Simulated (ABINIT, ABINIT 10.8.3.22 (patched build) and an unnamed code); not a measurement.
# RbCaH3 (Pm-3m): Bethe-Salpeter spectra with ABINIT

Wanted: excitons and ε₂ of RbCaH3 (Pm-3m), with cost.

Main program and level: ABINIT 10.8.3.22 (patched build) and the unnamed code; LDA and many-body steps on it, plane waves.

### Step 1. The starting structure

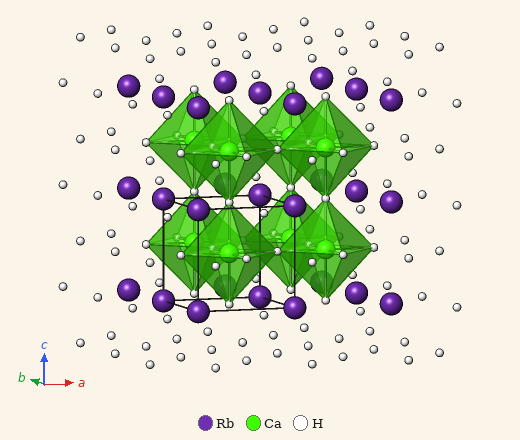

The starting structure, seen slightly off an axis (rubidium purple, calcium green, hydrogen white). 2×2×2 cells are drawn. Some periodic images of atoms are drawn too.

The cell and positions come from the Crystallography Open Database and are kept as given unless a step says otherwise.

### Step 2. Empty states on the mesh, 2×2×2 mesh, 61 bands

This step: ABINIT 10.8.3.22 (patched build); DFT, LDA, plane waves, norm-conserving pseudopotentials.

The sums over transitions need many empty states on a uniform mesh; this step solves for them.

Contents of run.abi:

```
acell 3*1.0 Angstrom
rprim 
  4.547000000000 0.000000000000 0.000000000000
  0.000000000000 4.547000000000 0.000000000000
  0.000000000000 0.000000000000 4.547000000000
ntypat 3
znucl 37 20 1
natom 5
typat 1 2 3 3 3
xred 
  0.000000000000 0.000000000000 0.000000000000
  0.500000000000 0.500000000000 0.500000000000
  0.000000000000 0.500000000000 0.500000000000
  0.500000000000 0.000000000000 0.500000000000
  0.500000000000 0.500000000000 0.000000000000
pp_dirpath "pseudos"
pseudos "Rb.upf, Ca.upf, H.upf"
ecut 31
ngkpt 2 2 2
nshiftk 1
shiftk 0 0 0
kptopt 1
chksymbreak 0
iscf -2
irdden 1
istwfk *1
nband 61
nbdbuf 4
tolwfr 1e-09
nstep 60
prtvol 0
indata_prefix "in"
outdata_prefix "out"
tmpdata_prefix "tmp"
```

The run is started by

```console
$ abinit run.abi > log
```

Numbers of over 12 decimals in the logs are rounded to 6 here.

What it wrote:

```text
.Version 10.8.3.22 of ABINIT. v10.8.2 released Aug 2026.

 Symmetries : space group Pm -3 m (#221); Bravais cP (primitive cubic)
[... echo of the input left out ...]
== DATASET  1 ==================================================================
-   mpi_nproc: 1, omp_nthreads: -1 (-1 if OMP is not activated)

--- !DatasetInfo
iteration_state: {dtset: 1, }
dimensions: {natom: 5, nkpt: 4, mband: 61, nsppol: 1, nspinor: 1, nspden: 1, mpw: 5248, }
cutoff_energies: {ecut:  31.0, pawecutdg:  -1.0, }
[...]
0.80697    0.94472    0.95704    0.95704    0.95704    0.98665    0.98665    0.98665
   1.02917    1.02917    1.07407    1.07407    1.07407    1.12621    1.12621    1.12621
   1.14571    1.17599    1.17600    1.21191    1.21223
 prteigrs : prtvol=0 or 1, do not print more k-points.

== END DATASET(S) ==============================================================
================================================================================

 -outvars: echo values of variables after computation  --------
            nband          61
             nkpt           4
          spgroup         221
 [... the other variables as echoed above ...]

 Calculation completed.
```

The job ended after 48 s (1 MPI rank of Arm Neoverse N1, shared host; peak memory 0.09 GiB).

This step gave:

```yaml
gap: 2.932 eV
k_of_the_valence_top: 0.5, 0.5, 0
k_of_the_conduction_bottom: 0.5, 0.5, 0
least_direct_gap: 2.932 eV
k_points_computed: 4
lowest_point_of_the_top_converged_band_above_the_valence_top: 30.14 eV
```

On this mesh the gap is 2.932 eV.

The density comes from a self-consistent run that is not shown.

### Step 3. Screening, 2×2×2 mesh, 57 bands, screening to 98 eV

The RPA dielectric matrix is built and inverted for each q.

This step: RPA screening on LDA, plane waves, norm-conserving pseudopotentials.

run.abi, as its differences from that of step 2:

```diff
@@ -23,10 +23,11 @@
 chksymbreak 0
-iscf -2
-irdden 1
 istwfk *1
-nband 61
-nbdbuf 4
-tolwfr 1e-09
-nstep 60
-prtvol 0
+occopt 1
+irdwfk 1
+optdriver 3
+nband 57
+ecuteps 3.6
+inclvkb 2
+awtr 1
+symchi 1
 indata_prefix "in"
```

The run is started by

```console
$ abinit run.abi > log
```

What it wrote:

```text
.Version 10.8.3.22 of ABINIT. v10.8.2 released Aug 2026.

 Symmetries : space group Pm -3 m (#221); Bravais cP (primitive cubic)
[... echo of the input left out ...]
== DATASET  1 ==================================================================
-   mpi_nproc: 1, omp_nthreads: -1 (-1 if OMP is not activated)

--- !DatasetInfo
iteration_state: {dtset: 1, }
dimensions: {natom: 5, nkpt: 4, mband: 57, nsppol: 1, nspinor: 1, nspden: 1, mpw: 5248, }
cutoff_energies: {ecut:  31.0, pawecutdg:  -1.0, }
[...]
--------------------------------------------------------------------------------
[... chi0 elements left out ...]
 For q-point:  0.000010 0.000020 0.000030
  dielectric constant =   3.7974
  dielectric constant without local fields =   4.2869

  Average fulfillment of the sum rule on Im[epsilon] for q-point    1 :     58.26  [%]
[... wings left out ...]
  q-point number  2        q = ( 0.500000, 0.000000, 0.000000) [r.l.u.]
--------------------------------------------------------------------------------
[... chi0 elements left out ...]
  Average fulfillment of the sum rule on Im[epsilon] for q-point    2 :     68.58  [%]

 [... 2 further q-points ...]
```

Wall time 19 s (1 MPI rank); peak memory 0.21 GiB.

Numbers from this step:

```
ε∞ with local fields, on this mesh, along the program's q direction : 3.797
the same without local fields                                       : 4.287
plasma frequency                                                    : 17.96 eV
plane waves in the screening matrix                                 : 203
```

Local fields lower ε∞ by 11 %. On a Γ-centred mesh this coarse the value itself is usually too large, while a short band sum pulls it down.

### Step 4. Self-energy, 2×2×2 mesh, 57 bands, screening to 98 eV

The self-energy is evaluated for the states that the input lists, and the levels follow from it, in one-shot runs by the linearised quasiparticle equation.

This step: G0W0 on LDA, plane waves, norm-conserving pseudopotentials.

run.abi, as its differences from that of step 3:

```diff
@@ -26,8 +26,17 @@
 irdwfk 1
-optdriver 3
+optdriver 4
 nband 57
+gwcalctyp 0
+ecutsigx 31
+symsigma 1
+nkptgw 2
+kptgw 
+  0.5000000000 0.5000000000 0.0000000000
+  0.0000000000 0.0000000000 0.0000000000
+bdgw 
+  10 14
+  10 14
 ecuteps 3.6
-inclvkb 2
-awtr 1
-symchi 1
+irdscr 1
+ppmodel 1
 indata_prefix "in"
```

The run is started by

```console
$ abinit run.abi > log
```

What it wrote:

```text
.Version 10.8.3.22 of ABINIT. v10.8.2 released Aug 2026.

 Symmetries : space group Pm -3 m (#221); Bravais cP (primitive cubic)
[... echo of the input left out ...]
== DATASET  1 ==================================================================
-   mpi_nproc: 1, omp_nthreads: -1 (-1 if OMP is not activated)

--- !DatasetInfo
iteration_state: {dtset: 1, }
dimensions: {natom: 5, nkpt: 4, mband: 57, nsppol: 1, nspinor: 1, nspden: 1, mpw: 5248, }
cutoff_energies: {ecut:  31.0, pawecutdg:  -1.0, }
[...]
Band     E0 <VxcDFT>   SigX SigC(E0)      Z dSigC/dE  Sig(E)    E-E0       E
[...]
13   5.719 -13.158  -5.920  -3.887   0.782  -0.279 -10.538   2.620   8.339
       14   5.719 -13.158  -5.920  -3.887   0.782  -0.279 -10.538   2.620   8.339

== END DATASET(S) ==============================================================
================================================================================

 -outvars: echo values of variables after computation  --------
           etotal      0.0000000000E+00
            nband          57
             nkpt           4
          spgroup         221
 [... the other variables as echoed above ...]

 Calculation completed.
```

Run time: 15 s. Hardware: 1 MPI rank; peak memory 0.21 GiB.

This step gave:

- G0W0 gap on the points computed: 5.349 eV
- starting gap on the mesh: 2.932 eV
- k of the valence top: 0.5, 0.5, 0
- k of the conduction bottom: 0.5, 0.5, 0
- least direct G0W0 gap on the computed points: 5.349 eV

The gap on the mesh goes from 2.93 eV to 5.35 eV, a correction of +2.42 eV.

The gap opens by 2.417 eV; the next steps shift the empty bands rigidly by 2.417 eV.

### Step 5. Excitons

Light makes an electron and a hole together. The Bethe-Salpeter equation adds their screened attraction and their exchange, in a window of bands around the gap.

This step: Bethe-Salpeter equation on LDA with a scissors shift, plane waves, norm-conserving pseudopotentials.

run.abi, as its differences from that of step 4:

```diff
@@ -26,17 +26,17 @@
 irdwfk 1
-optdriver 4
-nband 57
-gwcalctyp 0
-ecutsigx 31
-symsigma 1
-nkptgw 2
-kptgw 
-  0.5000000000 0.5000000000 0.0000000000
-  0.0000000000 0.0000000000 0.0000000000
-bdgw 
-  10 14
-  10 14
+optdriver 99
+bs_calctype 1
+mbpt_sciss 2.417 eV
+bs_loband 9
+nband 19
+bs_exchange_term 1
+bs_coulomb_term 11
+bs_coupling 0
+bs_algorithm 1
+bs_freq_mesh 0 11 0.1 eV
+zcut 0.15 eV
 ecuteps 3.6
+ecutwfn 15.5
+inclvkb 2
 irdscr 1
-ppmodel 1
 indata_prefix "in"
```

The run is started by

```console
$ abinit run.abi > log
```

What it wrote:

```text
.Version 10.8.3.22 of ABINIT. v10.8.2 released Aug 2026.

 Symmetries : space group Pm -3 m (#221); Bravais cP (primitive cubic)
[... echo of the input left out ...]
== DATASET  1 ==================================================================
-   mpi_nproc: 1, omp_nthreads: -1 (-1 if OMP is not activated)

--- !DatasetInfo
iteration_state: {dtset: 1, }
dimensions: {natom: 5, nkpt: 4, mband: 19, nsppol: 1, nspinor: 1, nspden: 1, mpw: 1856, }
cutoff_energies: {ecut:  15.5, pawecutdg:  -1.0, }
electrons: {nelect:   2.20000000E+01, charge:   0.00000000E+00, occopt:   1.00000000E+00, tsmear:   1.00000000E-02, }

 Exciton: Calculation of dielectric properties by solving the Bethe-Salpeter equation
 in frequency domain and reciprocal space on a transitions basis set.
 Based on a program developed by L. Reining, V. Olevano, F. Sottile,
 S. Albrecht, and G. Onida. Incorporated in ABINIT by M. Giantomassi.

.Using double precision arithmetic ; gwpc =  8

[... cell and pseudopotentials left out ...]
--------------------------------------------------------------------------------

 ==== K-mesh for the wavefunctions ====
 Number of points in the irreducible wedge :     4
[... list of points left out ...]
 Together with 48 symmetry operations and time-reversal symmetry
 yields     8 points in the full Brillouin Zone.

 ==== Q-mesh for the screening function ====
 Number of points in the irreducible wedge :     4
[... list of points left out ...]
 Together with 48 symmetry operations and time-reversal symmetry
 yields     8 points in the full Brillouin Zone.

 vcoul_init : cutoff-mode = AUXILIARY_FUNCTION
 q-points for optical limit:   1
     1)      0.000010    0.000020    0.000030
 setmesh: FFT mesh size selected  =    24x   24x   24
          total number of points  =        13824

 ==== Fundamental parameters for the solution of the Bethe-Salpeter equation: ====
 Algorithm: Direct diagonalization.
 Dimension of the v, W matrices,  npweps  = 203
 Cutoff for the wavefunctions,    npwwfn  = 1839
 Number of k-points in the IBZ,   nkibz   = 4
 Highest empty band included,     nband   = 19
 === Spin UP ===
 Number of resonant transitions          192
 Lowest occupied state                   9
 Highest occupied state                  11
 Lowest unoccupied state                 12
 Highest unoccupied state                19
 Minimum frequency [eV]           Emin    =   0.00
 Maximum frequency [eV]           Emax    =  11.00
 Frequency step [eV]              dE      =   0.10
 Lorentzian broadening [eV]       eta     =   0.15
 RPA L0 with KS energies and KS wavefunctions
 Scissors operator energy [eV] =          2.42
 Local fields effects (v term) included
 Excitonic effects (W term) included
 Full W_GG' included
 W is read from an external SCR file
 Resonant-only calculation (Hermitian case)

 Calculating epsilon_Macro(q-->0,w), along the following directions:
 q = (  1.367552  0.000000  0.000000) [r.l.u.]
 q = (  0.000000  1.367552  0.000000) [r.l.u.]
 q = (  0.000000  0.000000  1.367552) [r.l.u.]
 q = (  1.367552  0.000000  0.000000) [r.l.u.]
 q = (  0.000000  1.367552  0.000000) [r.l.u.]
 q = (  0.000000  0.000000  1.367552) [r.l.u.]
 Number of electrons calculated from density =   21.9963; Expected =   22.0000
 average of density, n =  0.034672
 r_s =    1.9024
 omega_plasma =   17.9616 [eV]

. Writing resonant excitonic Hamiltonian on file out_BSR; file size=   0.00 [Gb].
 Direct diagonalization of the resonant excitonic Hamiltonian, Matrix size= 192
. Using LAPACK sequential version.
 Excitonic eigenvalues in eV up to n=   32
   4.26101   4.26102   4.26104   4.33282   4.33285   4.33287   5.49017   5.49034
   5.49036   5.66513   5.67378   5.67380   5.74878   5.74882   5.74883   5.80010
   5.80014   5.80015   6.26122   6.26142   6.26142   6.26847   6.27194   6.27213
   6.27213   6.27785   6.27788   6.33663   6.33668   6.34452   6.57325   6.57327

 First excitonic eigenvalue=    4.26 [eV]
 Last  excitonic eigenvalue=   11.59 [eV]

 GW  direct gap       5.35  0.00 [eV]
 EXC direct gap       4.26  0.00 [eV]
 EXC binding energy   1.09  0.00 [eV]

 Excitonic eigenvalues up to the GW energy gap [eV]
  1 (  4.26  0.00)
  2 (  4.26  0.00)
  3 (  4.26  0.00)
  4 (  4.33  0.00)
  5 (  4.33  0.00)
  6 (  4.33  0.00)

 Macroscopic dielectric function:
 omega [eV] <KS_RPA_nlf>  <GW_RPA_nlf>  <BSE>
   0.0000   3.6433   0.0000   2.7038   0.0000   3.2057   0.0000
   0.1000   3.6450   0.0052   2.7042   0.0011   3.2065   0.0024
   0.2000   3.6502   0.0105   2.7053   0.0022   3.2089   0.0048
   0.3000   3.6589   0.0158   2.7071   0.0033   3.2129   0.0073
   0.4000   3.6712   0.0214   2.7097   0.0044   3.2186   0.0098
   0.5000   3.6872   0.0272   2.7130   0.0056   3.2259   0.0123
   0.6000   3.7072   0.0334   2.7171   0.0067   3.2349   0.0149
   0.7000   3.7313   0.0399   2.7220   0.0079   3.2457   0.0176
   0.8000   3.7600   0.0471   2.7277   0.0091   3.2583   0.0204
   0.9000   3.7936   0.0549   2.7341   0.0104   3.2728   0.0233

 Writing KS-RPA macroscopic dielectric function without local fields to file: out_RPA_NLF_MDF
 Writing GW-RPA macroscopic dielectric function without local fields to file: out_GW_NLF_MDF
 Writing EXC Macroscopic dielectric function to file: out_EXC_MDF

== END DATASET(S) ==============================================================
================================================================================

 -outvars: echo values of variables after computation  --------
           etotal      0.0000000000E+00
            nband          19
             nkpt           4
          spgroup         221
 [... the other variables as echoed above ...]

 Calculation completed.
```

Elapsed: 12 s, on 1 MPI rank; peak memory 0.08 GiB.

This step gave:

```yaml
direct_gap_of_the_transition_levels: 5.349 eV
transitions_in_the_window: 192
first_strong_exciton_over_a_fiftieth_of_the_strongest_listed: 4.333 eV
lowest_state: 4.261 eV
binding_of_the_lowest_state_below_the_direct_gap: 1.088 eV
coulomb_term_of_one_mesh_cell: 1.184 eV
```

The binding is 0.92 times the screened Coulomb term of one mesh cell (1.18 eV), so it is not shown settled.

The lowest state lies at 4.261 eV, 1.088 eV under the direct gap.

Lines within 3 meV are set at the lowest of them, and the highest group, which the list may cut short, is left out; lines within 3 meV are set at the lowest of them, and the highest group, which the list may cut short, is left out. Exciton lines, with heights relative to the strongest:

```csv
position (eV),lines merged,"oscillator strength, relative"
4.261,3,0.0
4.333,3,100
5.490,3,0.0
5.665,1,0.0
5.674,2,0.0
```

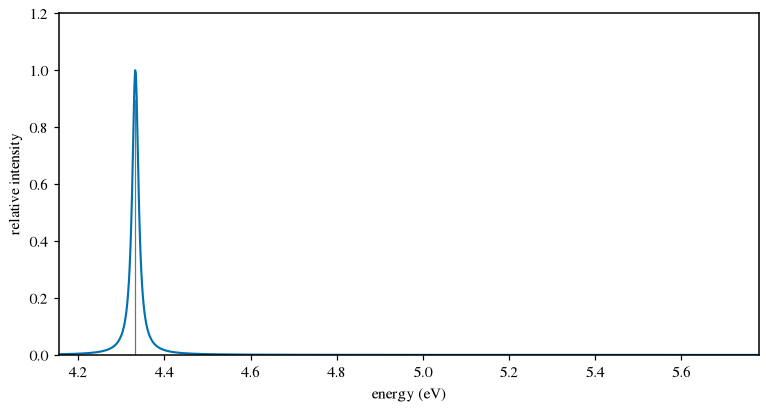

The exciton spectrum, broadened with Lorentzians of width 0.018 eV; bars mark the lines.

The ε₂ has structure finer than the step of the table below, so its rows give means over 0.5 eV, whole bins alone (the curve runs from 0 to 10.9 eV). Peaks (eV: height): BSE 4.30: 14.4, 6.80: 12.3; no electron-hole interaction 5.30: 9.91, 8.10: 8.20, 8.80: 8.14, 10.00: 2.69; Kohn-Sham, no shift 2.90: 10.5, 5.60: 8.29, 6.40: 8.18, 7.60: 2.70.

Mean over the three Cartesian directions of q; broadening 0.15 eV; transition window only. Limits: finite bands, cutoff and mesh; no spin-orbit coupling; coarse k mesh; exciton not shown settled in the k mesh. ε₂ against photon energy; means over each step:

```csv
photon energy (eV),BSE,no electron-hole interaction,"Kohn-Sham, no shift"
0.5,0.0124,0.00559,0.0276
1.0,0.0265,0.0117,0.0648
1.5,0.0450,0.0188,0.133
2.0,0.0725,0.0279,0.325
2.5,0.121,0.0405,1.71
3.0,0.225,0.0599,6.48
3.5,0.571,0.0940,1.03
4.0,3.96,0.168,0.680
4.5,7.64,0.407,1.79
5.0,1.12,2.65,1.91
5.5,1.59,5.75,5.35
6.0,3.04,0.825,5.12
6.5,5.77,0.832,6.35
7.0,6.15,1.94,2.10
7.5,3.01,1.89,1.95
8.0,1.62,6.05,1.84
8.5,0.604,5.26,0.408
9.0,1.04,5.80,0.383
9.5,1.28,1.65,0.836
10.0,0.234,2.17,0.178
10.5,0.197,1.54,0.0734
```

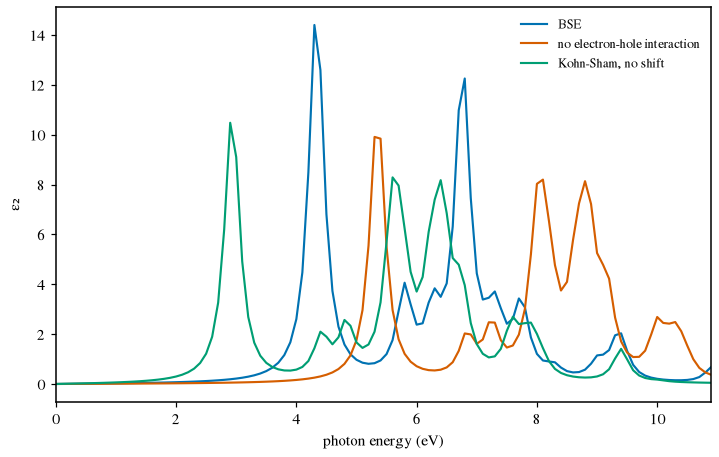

ε₂, plotted against photon energy.

### Step 6. Triplet (no exchange term)

run.abi, as its differences from that of step 5:

```diff
@@ -30,4 +30,4 @@
 bs_loband 9
-nband 19
-bs_exchange_term 1
+nband 15
+bs_exchange_term 0
 bs_coulomb_term 11
@@ -35,3 +35,3 @@
 bs_algorithm 1
-bs_freq_mesh 0 11 0.1 eV
+bs_freq_mesh 0 9 0.05 eV
 zcut 0.15 eV
```

The run is started by

```console
$ abinit run.abi > log
```

What it wrote:

```text
.Version 10.8.3.22 of ABINIT. v10.8.2 released Aug 2026.

 Symmetries : space group Pm -3 m (#221); Bravais cP (primitive cubic)
[... echo of the input left out ...]
== DATASET  1 ==================================================================
-   mpi_nproc: 1, omp_nthreads: -1 (-1 if OMP is not activated)

--- !DatasetInfo
iteration_state: {dtset: 1, }
dimensions: {natom: 5, nkpt: 4, mband: 15, nsppol: 1, nspinor: 1, nspden: 1, mpw: 1856, }
cutoff_energies: {ecut:  15.5, pawecutdg:  -1.0, }
electrons: {nelect:   2.20000000E+01, charge:   0.00000000E+00, occopt:   1.00000000E+00, tsmear:   1.00000000E-02, }

 Exciton: Calculation of dielectric properties by solving the Bethe-Salpeter equation
 in frequency domain and reciprocal space on a transitions basis set.
 Based on a program developed by L. Reining, V. Olevano, F. Sottile,
 S. Albrecht, and G. Onida. Incorporated in ABINIT by M. Giantomassi.

.Using double precision arithmetic ; gwpc =  8

[... cell and pseudopotentials left out ...]
--------------------------------------------------------------------------------

 ==== K-mesh for the wavefunctions ====
 Number of points in the irreducible wedge :     4
[... list of points left out ...]
 Together with 48 symmetry operations and time-reversal symmetry
 yields     8 points in the full Brillouin Zone.

 ==== Q-mesh for the screening function ====
 Number of points in the irreducible wedge :     4
[... list of points left out ...]
 Together with 48 symmetry operations and time-reversal symmetry
 yields     8 points in the full Brillouin Zone.

 vcoul_init : cutoff-mode = AUXILIARY_FUNCTION
 q-points for optical limit:   1
     1)      0.000010    0.000020    0.000030
 setmesh: FFT mesh size selected  =    24x   24x   24
[...]
average of density, n =  0.034672
 r_s =    1.9024
 omega_plasma =   17.9616 [eV]

. Writing resonant excitonic Hamiltonian on file out_BSR; file size=   0.00 [Gb].
 Direct diagonalization of the resonant excitonic Hamiltonian, Matrix size= 96
. Using LAPACK sequential version.
 Excitonic eigenvalues in eV up to n=   32
   4.07943   4.08265   4.08306   4.10880   4.11033   4.11317   5.48201   5.48220
   5.48220   5.61828   5.62107   5.62137   5.63364   5.63510   5.63784   5.66020
   5.69331   5.69332   6.23492   6.23590   6.23606   6.23981   6.24022   6.24102
   6.28092   6.29529   6.29532   6.33674   6.33678   6.34453   6.42688   6.43003

 First excitonic eigenvalue=    4.08 [eV]
 Last  excitonic eigenvalue=   11.38 [eV]

 GW  direct gap       5.35  0.00 [eV]
 EXC direct gap       4.08  0.00 [eV]
 EXC binding energy   1.27  0.00 [eV]

 Excitonic eigenvalues up to the GW energy gap [eV]
  1 (  4.08  0.00)
  2 (  4.08  0.00)
  3 (  4.08  0.00)
  4 (  4.11  0.00)
  5 (  4.11  0.00)
  6 (  4.11  0.00)

 Macroscopic dielectric function:
 omega [eV] <KS_RPA_nlf>  <GW_RPA_nlf>  <BSE>
   0.0000   3.0146   0.0000   2.2396   0.0000   2.6500   0.0000
   0.0500   3.0150   0.0024   2.2396   0.0005   2.6502   0.0011
   0.1000   3.0161   0.0048   2.2399   0.0009   2.6508   0.0023
[...]
0.4000   3.0402   0.0197   2.2446   0.0038   2.6622   0.0093
   0.4500   3.0471   0.0224   2.2459   0.0043   2.6654   0.0105

 Writing KS-RPA macroscopic dielectric function without local fields to file: out_RPA_NLF_MDF
 Writing GW-RPA macroscopic dielectric function without local fields to file: out_GW_NLF_MDF
 Writing EXC Macroscopic dielectric function to file: out_EXC_MDF

== END DATASET(S) ==============================================================
================================================================================

 -outvars: echo values of variables after computation  --------
           etotal      0.0000000000E+00
            nband          15
             nkpt           4
          spgroup         221
 [... the other variables as echoed above ...]

 Calculation completed.
```

It took 6.7 s on 1 MPI rank; peak memory 0.08 GiB.

The lowest triplet lies at 4.079 eV; without spin-orbit coupling triplets are dark, so no spectrum is read.

[end of part 1 of 3]

[Paths, hosts, dates, memory and timing lines, banners, echoed tables and standing remarks are left out of the program output.]

[Logs are printed without paths, hosts, clocks, repeated set-up lines and the standing remarks that a program may print on its own settings, such as how far it seeks lower states.]

[Runs of the session that timed out or met a known fault of the program may be left out.]

[Hosts, paths, dates, database ids (printed as entryN), source tags and the programs' standing remarks are cut or masked in the printed files.]

[G0W0 gaps are taken among the corrected bands and points alone; a level outside them can change the order at an edge.]

[Where the unnamed code stands beside ABINIT at settings called matched, ABINIT's density can come from a denser mesh and the files from another edition; pairs whose starting gaps differed by over 0.03 eV were left out, so agreement reads better than it is.]
